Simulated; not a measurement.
# Charge states of V_F(2) in YF₃

An F vacancy (V_F(2)) in YF₃ (Pnma), in a supercell of 64 atoms. The total energies were computed with r²SCAN, at geometries from PBEsol. The number in brackets tells inequivalent sites apart, in the order of the run's input. Formation energies are given under Y-rich conditions. Each straight piece belongs to one charge state, whose charge is the slope; dots mark the transition levels.

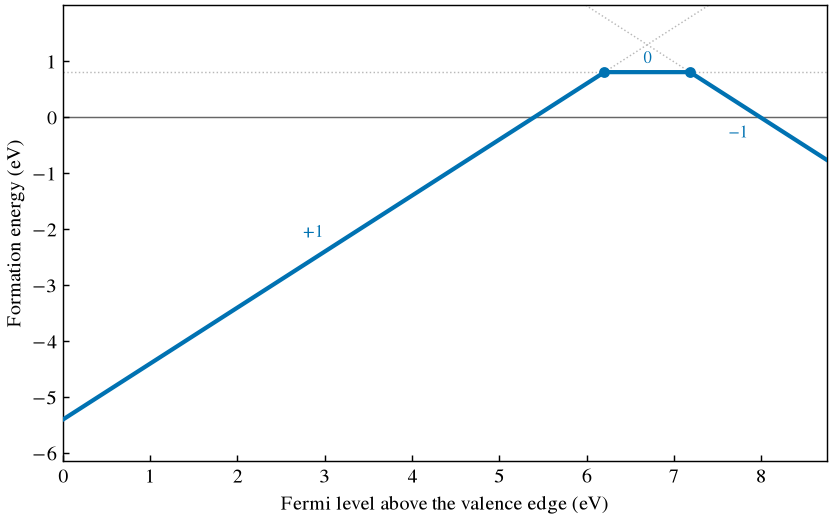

As the Fermi level rises through the gap, the lowest state goes +1 → 0 → −1. The transition levels are ε(+1/0) = 6.21 eV and ε(0/−1) = 7.18 eV, counted from the valence edge.

| charge state | formation energy at the valence edge (eV) | at the conduction edge (eV) |
| --- | --- | --- |
| +1 | −5.41 | 3.34 |
| 0 | 0.80 | 0.80 |
| −1 | 7.98 | −0.77 |

Charge states from +1 to −1 were run. The corrections for finite cell size reach 0.28 eV. The gap is 8.75 eV in r²SCAN, as a rule still less than the measured one. Each limit is set by that element alone; where another compound of these elements is stable, the true range is narrower.

Measured cost of this study's runs, whether or not they are used above, all on 4 threads of Intel Xeon Platinum 8375C at 2.90GHz (Ice Lake), shared host:

| run | level | formula | atoms | charge | k-mesh | cutoff | wall time |
| --- | --- | --- | --- | --- | --- | --- | --- |
| SCF | r2SCAN | Y16F47 | 63 | -1 | 1×1×1 | 500 eV | 9.4 s |
| SCF | r2SCAN, spin-polarised | Y16F47 | 63 | 0 | 1×1×1 | 500 eV | 33 s |
| SCF | r2SCAN | Y16F47 | 63 | +1 | 1×1×1 | 500 eV | 9.2 s |
| SCF and bands | r2SCAN | YF3 | 32 | 0 | 1×1×2 | 500 eV | 3.1 min |
| place-levels (post-processing) | r2SCAN | Y16F47 | 63 | 0 | – | – | 0.19 s |

Each time is that of one step. Some steps read the files of earlier runs, which need not all be listed here.
